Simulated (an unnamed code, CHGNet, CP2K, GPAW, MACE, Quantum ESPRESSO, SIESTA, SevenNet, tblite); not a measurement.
## ScB2(011) slab (81 atoms): runs against a plane-wave reference

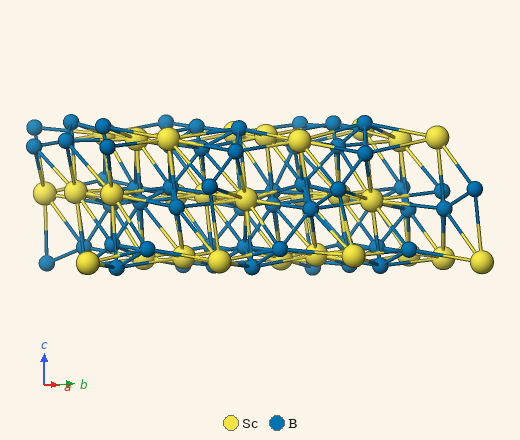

The cell (scandium yellow, boron blue). Some periodic images of atoms are drawn too.

The cell holds 81 atoms: 27 Sc and 54 B. Its edges and angles: a = 9.450 Å, b = 14.171 Å, c = 19.031 Å, α = 90.0°, β = 90.0°, γ = 70.5°. It derives from ScB2 (P6/mmm (measured, COD)). P6/mmm (COD entry) ScB2 (cell 3.15, 3.15, 3.52, 90, 90, 120), (011) slab of 3 repeat layers, 3 x 3 surface cells, 14 Å of vacuum; atoms within 1.94 Å of the bottom held; every coordinate displaced by a Gaussian of 0.09 Å. Then every atom was moved at random, 0.05 Å r.m.s. a Cartesian component. Vacuum lies along c.

Geometry: as built.

The reference, a calculation:

| Item | Value |
| --- | --- |
| method | Kohn-Sham DFT, PBE, SSSP efficiency 1.3.0 pseudopotentials, plane waves (Quantum ESPRESSO 7.5); sssp-pbe-1.3.0-efficiency, cutoffs 60/480 Ry, Γ point |
| r.m.s. force component | 1.457 eV/Å |
| longest force | 4.955 eV/Å |
| time | 6.4 min on 4 MPI ranks of Arm Neoverse V2, shared host |
| CPU time | 26 min |

Runs, in no order:
A. CP2K PBE, DZVP-MOLOPT-SR, 280/50 Ry, diagonalisation: Kohn-Sham DFT, PBE, GTH-PBE pseudopotentials, Gaussian and plane waves, DZVP-MOLOPT-SR-GTH, diagonalisation
B. CHGNet r2SCAN potential: machine-learned interatomic potential CHGNet r2SCAN, trained on r2SCAN plane-wave data
C. tblite IPEA1-xTB: IPEA1-xTB tight binding, diagonalisation
D. SIESTA PBE, TZP, shift 0.01 Ry, mesh 500 Ry: Kohn-Sham DFT, PBE, PseudoDojo 0.4.1 norm-conserving pseudopotentials (converted to PSML), numerical atomic orbitals (TZP), diagonalisation
E. GPAW PBE, LCAO sz(dzp), h 0.2 Å: Kohn-Sham DFT, PBE, PAW, atomic orbitals (sz(dzp))

Q: Order them from the smallest to the largest r.m.s. force difference.

A, D, E, B, C.

| run | Δ force, r.m.s. (meV/Å) | share of r.m.s. force (%) |
| --- | --- | --- |
| A. CP2K PBE, DZVP-MOLOPT-SR, 280/50 Ry, diagonalisation | 27.1 | 1.86 |
| D. SIESTA PBE, TZP, shift 0.01 Ry, mesh 500 Ry | 157 | 10.8 |
| E. GPAW PBE, LCAO sz(dzp), h 0.2 Å | 251 | 17.2 |
| B. CHGNet r2SCAN potential | 451 | 30.9 |
| C. tblite IPEA1-xTB | 1265 | 86.8 |

Periodic xTB results under one method name differ between programs and library versions. The electron count is odd in these runs, and they have no spin polarisation, so the unpaired electron is spread evenly over both spins. Machine-learned potentials mimic data converged in k, so the reference's own k-point error enters their differences. The published positions, changed by the recipe (random displacements or longer bonds to H), lie far from the minimum at this level of theory. The electronic-structure runs sample only Γ, in a cell whose shortest periodic width is 9 Å, which is coarse for a cell with partly filled levels.

[Hosts, paths, dates, database ids (printed as entryN), source tags and the programs' standing remarks are cut or masked in the printed files.]
